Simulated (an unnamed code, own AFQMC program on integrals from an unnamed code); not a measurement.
# C₂H₂ (singlet): AFQMC on the coupled-cluster ladder at distance C1–C2 = 3.984 Å, cc-pVDZ, part 2 of 2

unnamed code, Gaussian basis, and an in-house AFQMC program on its integrals; all values are calculated; cc-pVDZ, frozen cores.

## (12) UHF

Input file in.yaml:

```yaml
crystal:
  periodic: [false, false, false]
  atoms:
    - {symbol: C, position_ang: [0.000000, 0.000000, 1.992000]}
    - {symbol: C, position_ang: [0.000000, 0.000000, -1.992000]}
    - {symbol: H, position_ang: [0.000000, 0.000000, 3.056687]}
    - {symbol: H, position_ang: [0.000000, 0.000000, -3.056687]}
basis:
  gaussian: {orbitals: cc-pVDZ}
magnetization: {spin_polarized: true, initial_magnetization: 0}
hamiltonian: {xc: hf}
output: {orbitals: {seedname: orbitals}}
```

Run with:

```
> dft run in.yaml --threads 1 --pin off --events-out ev --progress --plain --max-ram 1382MiB
```

Log:

```text
Functional definition: HF
  name "HF"
  cite "Fock, Z. Phys. 61, 126 (1930) doi:10.1007/BF01340294"
  parent pbe
  exchange = exact_x
  correlation = 0
354 factors; integrals over basis functions are off by at most 7.2e-4 eV
mean field evaluation 1: about -2076.5213 eV, gradient 7.6e0 eV
mean field evaluation 2: about -2076.5210 eV, gradient 7.6e0 eV
mean field evaluation 4: about -2077.0467 eV, gradient 4.6e-1 eV
mean field evaluation 8: about -2077.0499 eV, gradient 2.0e-4 eV
mean field evaluation 16: about -2077.1454 eV, gradient 6.7e-1 eV
mean field evaluation 32: about -2082.9471 eV, gradient 1.2e-3 eV
mean field evaluation 64: about -2081.1528 eV, gradient 9.3e0 eV
mean field evaluation 96: about -2077.0477 eV, gradient 4.3e-1 eV
mean field evaluation 128: about -2076.9912 eV, gradient 2.1e0 eV
mean field -2083.35693078 eV, -76.5619550562 hartree, gradient 1.4e-6 eV, S^2 3.007106; 9 other end points of the search recorded, 0 dependent functions left out
reference -2083.35693078 eV, -76.5619550562 hartree; 7, 7 occupied and 31, 31 virtual orbitals, 354 factors
Total energy: -2083.35693078 eV, -76.5619550562 hartree
```

It took 0.51 s on 1 thread of Arm Neoverse V2, shared host.

From the report: ⟨S²⟩ of the determinant 3.007 (pure singlet: 0.00). The determinant is far from a pure spin state, so its energy mixes those of several spin states (harmless only where they are near-degenerate, as at dissociation).

## (13) CCSD(T) on UHF

Edit in.yaml of step 12 so:

```diff
@@ -10,3 +10,2 @@
 magnetization: {spin_polarized: true, initial_magnetization: 0}
-hamiltonian: {xc: hf}
-output: {orbitals: {seedname: orbitals}}
+correlation: {method: ccsd_t, electrons: outside_noble_gas, hamiltonian_folder: ham}
```

Same command.

Log, shortened:

```text
Functional definition: HF
  name "HF"
  cite "Fock, Z. Phys. 61, 126 (1930) doi:10.1007/BF01340294"
  parent pbe
[...]
354 factors; integrals over basis functions are off by at most 7.2e-4 eV
[...]
mean field -2083.35693078 eV, -76.5619550562 hartree, gradient 1.4e-6 eV, S^2 3.007106; 24 other end points of the search recorded, 0 dependent functions left out
determinant -2083.35693078 eV, -76.5619550562 hartree, with singles and doubles -2087.49897773 eV, -76.7141724738 hartree
determinant -2082.94720437 eV, -76.5468978884 hartree, with singles and doubles -2088.27864512 eV, -76.7428247221 hartree
determinant -2082.94530392 eV, -76.5468280480 hartree, with singles and doubles -2088.27535616 eV, -76.7427038549 hartree
determinant -2082.71967845 eV, -76.5385364650 hartree, with singles and doubles -2088.40171815 eV, -76.7473475726 hartree
[...]
determinant -2082.94720437 eV, -76.5468978884 hartree, with singles and doubles -2088.37794786 eV, -76.7464740306 hartree
determinant -2082.94530392 eV, -76.5468280480 hartree, with singles and doubles -2088.37468452 eV, -76.7463541048 hartree
determinant -2082.71967845 eV, -76.5385364650 hartree, with singles and doubles -2088.40224866 eV, -76.7473670683 hartree
determinant -2082.71602172 eV, -76.5384020828 hartree, with singles and doubles -2088.39910442 eV, -76.7472515199 hartree
2 core orbitals not correlated: weight in the atoms' cores, before any rotation towards them, 1.000 or more for the frozen orbitals, at most 0.000 for the correlated occupied ones
reference -2082.71967845 eV, -76.5385364650 hartree; 5, 5 occupied and 31, 31 virtual orbitals, 354 factors
second order -4.29064360 eV of doubles, -0.00000000 eV of singles
cycle   1  -5.68257085 eV  change   -6.5e-7 eV  update   3.7e-5
cycle   2  -5.68257073 eV  change    1.2e-7 eV  update   1.1e-5
perturbative correction -0.09804285 eV, -0.0036030082 hartree
Total energy: -2088.50029203 eV, -76.7509700959 hartree
```

It took 6.5 s on 1 thread of Arm Neoverse V2, shared host.

From the report: ⟨S²⟩ of the determinant 1.013 (pure singlet: 0.00); correlation -5.7806 eV; T1 0.009; largest double amplitude 0.10. The determinant is far from a pure spin state, so its energy mixes those of several spin states (harmless only where they are near-degenerate, as at dissociation).

This run also writes the integrals to the folder ham.

## (14) CCSDT(Q) on UHF

Edit in.yaml of step 13 so:

```diff
@@ -10,2 +10,2 @@
 magnetization: {spin_polarized: true, initial_magnetization: 0}
-correlation: {method: ccsd_t, electrons: outside_noble_gas, hamiltonian_folder: ham}
+correlation: {method: ccsdt_q, electrons: outside_noble_gas}
```

Same command.

Log, shortened:

```text
Functional definition: HF
  name "HF"
  cite "Fock, Z. Phys. 61, 126 (1930) doi:10.1007/BF01340294"
  parent pbe
[...]
636 factors; integrals over basis functions are off by at most 2.4e-7 eV
[...]
mean field -2083.35695135 eV, -76.5619558122 hartree, gradient 1.4e-6 eV, S^2 3.007106; 24 other end points of the search recorded, 0 dependent functions left out
determinant -2083.35695135 eV, -76.5619558122 hartree, with singles and doubles -2087.49897411 eV, -76.7141723410 hartree
determinant -2082.94724408 eV, -76.5468993476 hartree, with singles and doubles -2088.27869106 eV, -76.7428264104 hartree
determinant -2082.94534933 eV, -76.5468297168 hartree, with singles and doubles -2088.27541986 eV, -76.7427061958 hartree
determinant -2082.94481960 eV, -76.5468102497 hartree, with singles and doubles -2088.27553113 eV, -76.7427102850 hartree
[...]
determinant -2082.94481960 eV, -76.5468102497 hartree, with singles and doubles -2088.37473594 eV, -76.7463559945 hartree
determinant -2082.71971684 eV, -76.5385378759 hartree, with singles and doubles -2088.40229761 eV, -76.7473688671 hartree
determinant -2082.71606002 eV, -76.5384034900 hartree, with singles and doubles -2088.39915299 eV, -76.7472533044 hartree
2 core orbitals not correlated: weight in the atoms' cores, before any rotation towards them, 1.000 or more for the frozen orbitals, at most 0.000 for the correlated occupied ones
reference -2082.71971684 eV, -76.5385378759 hartree; 5, 5 occupied and 31, 31 virtual orbitals, 636 factors
second order -4.29067168 eV of doubles, -0.00000000 eV of singles
cycle   1  -5.21452297 eV  change   -9.2e-1 eV  update   7.4e-2
[...]
cycle  50  -5.80850674 eV  change    1.4e-7 eV  update   1.2e-6
perturbative correction -0.00317037 eV, -0.0001165089 hartree
WARN: the results are in doubt because among natural orbitals the method converges to other amplitudes
Total energy: -2088.53139396 eV, -76.7521130704 hartree
In doubt: among natural orbitals the method converges to other amplitudes
```

Wall time 25 s (1 thread of Arm Neoverse V2, shared host).

From the report: ⟨S²⟩ of the determinant 1.013 (pure singlet: 0.00); correlation -5.8117 eV; T1 0.010; largest double amplitude 0.12. The determinant is far from a pure spin state, so its energy mixes those of several spin states (harmless only where they are near-degenerate, as at dissociation). The program marks this result as in doubt; its last lines say why.

## (15) Phaseless AFQMC, CISD trial on UHF

It reads the integrals that the CCSD(T) run on this determinant wrote.

Run with:

```
> afqmc ham --method phaseless --trial cisd --walkers 60 --populations 1 --least-time 40 --time-step 0.005 --steps-per-block 50 --equilibration-blocks 40 --max-blocks 300 --target-error 0.00076 --factor-cut 1e-05 --start spin_pure --seed 6587 --release-times 0.24,0.51,0.99,1.62,2.4 --release-step 0.03 --release-every 4 --taylor-order 6
```

Log:

```text
orbitals 36  electrons 5 5  factors 241 of 354
reference energy -76.53853647 Eh
CCSD correlation -0.20883073 Eh in 13 cycles, weight of the determinant in the CISD state 0.8836
energy of the start -76.747090 Eh
 block  time / (1/Eh)  mean weight  energy / Eh
     1     0.250  1.0018  -76.744256
     2     0.500  0.9953  -76.744921
     3     0.750  1.0012  -76.747364
     4     1.000  0.9996  -76.747671
     5     1.250  1.0011  -76.748585
     6     1.500  1.0024  -76.748443
     7     1.750  0.9998  -76.748080
     8     2.000  1.0024  -76.751339
     9     2.250  1.0016  -76.753890
    10     2.500  1.0014  -76.751618
    11     2.750  0.9975  -76.751849
    16     4.000  1.0016  -76.748794
    21     5.250  0.9987  -76.756097
    26     6.500  0.9991  -76.748350
    31     7.750  1.0002  -76.751487
    36     9.000  1.0022  -76.750141
    41    10.250  0.9997  -76.749441
    46    11.500  0.9993  -76.755029
    51    12.750  1.0018  -76.747296
    56    14.000  1.0005  -76.750101
    61    15.250  1.0012  -76.757804
    66    16.500  1.0006  -76.749016
    71    17.750  1.0013  -76.752493
    76    19.000  0.9975  -76.748926
    81    20.250  1.0005  -76.750198
    86    21.500  0.9997  -76.750581
    91    22.750  0.9984  -76.749880
    96    24.000  1.0018  -76.751842
   101    25.250  0.9995  -76.751964
   106    26.500  1.0020  -76.749749
   111    27.750  0.9946  -76.753120
   116    29.000  0.9989  -76.753176
   121    30.250  0.9982  -76.751421
   126    31.500  0.9968  -76.754154
   131    32.750  1.0024  -76.749900
   136    34.000  0.9964  -76.743882
   141    35.250  1.0022  -76.749380
   146    36.500  0.9986  -76.750533
   151    37.750  0.9983  -76.746785
   156    39.000  0.9988  -76.747665
   161    40.250  1.0001  -76.748346
   166    41.500  0.9970  -76.753356
   171    42.750  1.0024  -76.753004
   176    44.000  1.0042  -76.747419
   181    45.250  0.9988  -76.751251
   186    46.500  0.9982  -76.754489
   191    47.750  1.0011  -76.759857
   196    49.000  0.9990  -76.753206
blocks merged  error / Eh  count
     1  0.000255  160
     2  0.000311  80
     4  0.000393  40
     8  0.000458  20
    16  0.000579  10
released: time / (1/Eh)  energy / Eh  error  mean overlap
  0.24  -76.750337  0.000439  1.0151
  0.51  -76.750222  0.000473  1.0255
  0.99  -76.751578  0.000452  1.0326
  1.62  -76.752155  0.000707  1.0120
  2.40  -76.751819  0.000801  1.0300
energy -76.750809 +/- 0.000458 Eh
```

Energy -2088.4959 ± 0.0125 eV. Caveats: constraint bias not in the error. The error still grows with block length (0.0107 to 0.0158 eV), so the bar may be too small.

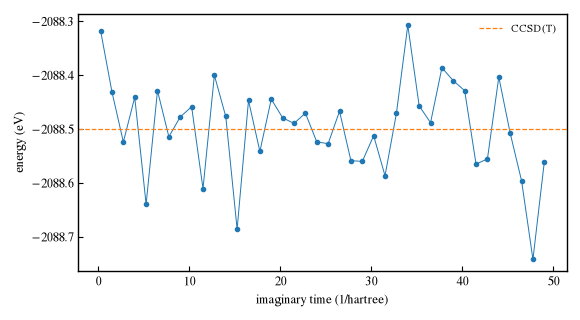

Block energies along the walk.

## (16) Phaseless AFQMC, single-determinant trial on UHF

It reads the integrals that the CCSD(T) run on this determinant wrote.

Run with:

```
> afqmc ham --method phaseless --trial hf --walkers 120 --populations 1 --least-time 40 --time-step 0.005 --steps-per-block 20 --equilibration-blocks 160 --max-blocks 600 --target-error 0.00228 --factor-cut 1e-05 --start spin_pure --seed 8703 --taylor-order 6
```

Log:

```text
orbitals 36  electrons 5 5  factors 241 of 354
reference energy -76.53853647 Eh
CCSD correlation -0.20883073 Eh in 13 cycles, weight of the determinant in the CISD state 0.8836
energy of the start -76.538754 Eh
 block  time / (1/Eh)  mean weight  energy / Eh
     1     0.100  1.0007  -76.580322
     2     0.200  1.0018  -76.610756
     3     0.300  1.0023  -76.631335
     4     0.400  1.0002  -76.650121
     5     0.500  1.0011  -76.671880
     6     0.600  1.0014  -76.672218
     7     0.700  0.9997  -76.684720
     8     0.800  0.9993  -76.692990
     9     0.900  1.0005  -76.697953
    10     1.000  1.0021  -76.699713
    15     1.500  1.0012  -76.737559
    29     2.900  1.0000  -76.774346
    43     4.300  0.9982  -76.752672
    57     5.700  1.0009  -76.738668
    71     7.100  1.0004  -76.747026
    85     8.500  0.9993  -76.750792
    99     9.900  0.9974  -76.740383
   113    11.300  1.0004  -76.735657
   127    12.700  1.0012  -76.741927
   141    14.100  1.0011  -76.729098
   155    15.500  0.9990  -76.752345
   169    16.900  1.0000  -76.727232
   183    18.300  0.9976  -76.751231
   197    19.700  0.9998  -76.737808
   211    21.100  1.0014  -76.762568
   225    22.500  0.9990  -76.751199
   239    23.900  1.0000  -76.729141
   253    25.300  1.0012  -76.754702
   267    26.700  1.0010  -76.743179
   281    28.100  0.9994  -76.762939
   295    29.500  0.9992  -76.752815
   309    30.900  1.0011  -76.752487
   323    32.300  1.0000  -76.740032
   337    33.700  0.9992  -76.738904
   351    35.100  1.0007  -76.742263
   365    36.500  0.9981  -76.758653
   379    37.900  0.9990  -76.745839
   393    39.300  0.9993  -76.765882
   407    40.700  1.0013  -76.761252
   421    42.100  1.0019  -76.762656
   435    43.500  0.9994  -76.720315
   449    44.900  1.0005  -76.738293
   463    46.300  1.0006  -76.753368
   477    47.700  0.9994  -76.750955
   491    49.100  1.0003  -76.732261
   505    50.500  0.9968  -76.714675
   519    51.900  1.0003  -76.732367
   533    53.300  1.0010  -76.748061
   547    54.700  1.0015  -76.747185
blocks merged  error / Eh  count
     1  0.000758  400
     2  0.001009  200
     4  0.001336  100
     8  0.001745  50
    16  0.002235  25
    32  0.002657  12
energy -76.744429 +/- 0.002235 Eh
```

Energy -2088.3223 ± 0.0608 eV. The run doesn't count as converged. Caveats: constraint bias not in the error; error not settled.

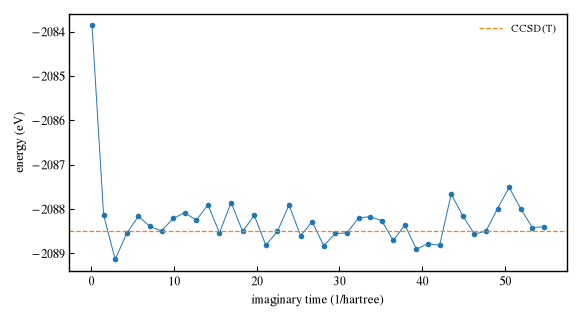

Block energies along the walk.

## (17) AFQMC on the ladder

On the RHF determinant, counted from CCSDT(Q) (a yardstick, not exact):

| level | energy (eV) | from CCSDT(Q) (kJ/mol) | statistical error (kJ/mol) |
| --- | --- | --- | --- |
| HF | -2077.0499 | +1108.3 |  |
| MP2 | -2086.5845 | +188.3 |  |
| CCSD | -2087.6005 | +90.3 |  |
| CCSD(T) | -2088.9352 | -38.5 |  |
| CCSDT(Q) | -2088.5365 | 0.0 |  |
| Phaseless AFQMC, CISD trial, step 0.005, 60 walkers | -2088.1739 | +35.0 | 4.4 |
| Phaseless AFQMC, single-determinant trial, step 0.005, 120 walkers | -2085.5993 | +283.4 | 9.6 |

On the UHF determinant, counted from CCSDT(Q) (a yardstick, not exact):

| level | energy (eV) | from CCSDT(Q) (kJ/mol) | statistical error (kJ/mol) |
| --- | --- | --- | --- |
| HF | -2082.7197 | +560.7 |  |
| MP2 | -2087.0103 | +146.8 |  |
| CCSD | -2088.4022 | +12.5 |  |
| CCSD(T) | -2088.5003 | +3.0 |  |
| CCSDT(Q) | -2088.5314 | 0.0 |  |
| Phaseless AFQMC, CISD trial, step 0.005, 60 walkers | -2088.4959 | +3.4 | 1.2 |

The functionals' totals stand on their own zeros and serve differences with other points: PBE -2090.576 eV; r2SCAN -2092.560 eV; PBE0 -2091.152 eV; B3LYP -2094.200 eV; wB97M-V -2092.967 eV; B2PLYP -2091.757 eV.

## (18) What came out

The summary covers parts 1 to 2.

| quantity | value |
| --- | --- |
| CCSD(T) on RHF from CCSDT(Q) | -38.5 kJ/mol |
| Phaseless AFQMC, CISD trial on RHF from CCSDT(Q) | +35.0 ± 4.4 kJ/mol |
| Phaseless AFQMC, single-determinant trial on RHF from CCSDT(Q) | +283.4 ± 9.6 kJ/mol |
| CCSD(T) on UHF from CCSDT(Q) | +3.0 kJ/mol |
| Phaseless AFQMC, CISD trial on UHF from CCSDT(Q) | +3.4 ± 1.2 kJ/mol |

**Reading.** On RHF the phaseless walk with the CISD trial lies +35.0 kJ/mol from CCSDT(Q), 8 times its error bar. A single-determinant trial moves the result by +248.4 kJ/mol. On UHF the phaseless walk with the CISD trial lies +3.4 kJ/mol from CCSDT(Q), within three error bars. Error bars are statistical and leave out the constraint, the time step and what remains of the start.
